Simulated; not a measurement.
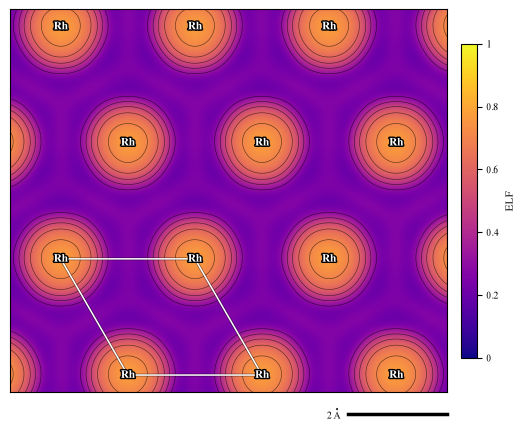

*Rh. ELF on the (001) plane of the conventional cell.*

Space group P6₃/mmc; a structure from a database of computed crystals, not necessarily the ambient phase; computed without spin polarisation; PAW files of the earlier set (soft_1).

Theory: DFT PBE, scalar-relativistic, plane waves, PAW.

Core electrons are frozen (PAW), and the valence fields are smoothed inside the atomic spheres.

```yaml
crystal:
  lattice:
    - [2.72486, 0.00000, 0.00000]
    - [-1.36243, 2.35980, 0.00000]
    - [0.00000, 0.00000, 4.38512]
  atoms:
    - { symbol: Rh, position: [0.66667, 0.33333, 0.75000] }
    - { symbol: Rh, position: [0.33333, 0.66667, 0.25000] }
```

Question: What does the map show?

Answer:
- The plane passes through Rh nuclei.
- Rh–Rh (2.72 Å): the ELF is about 0.25 at the midpoint; no shared electron pair shows on this line.
- The features right at Rh lie inside the PAW spheres, where the map follows smoothed inner orbitals and isn't to be read closely.

Cost: the PBE single point behind this (2 atoms in its input) took 2.5 s of wall time on one thread of AMD EPYC 9R45 (Zen 5), with a peak memory of 0.44 GiB. Command: `dft run input.yaml --threads 1 --pin off --max-ram 2048MiB --backend cpu --events-out ev --progress --plain --runs-dir out`. The host was shared, and the program was a development build.
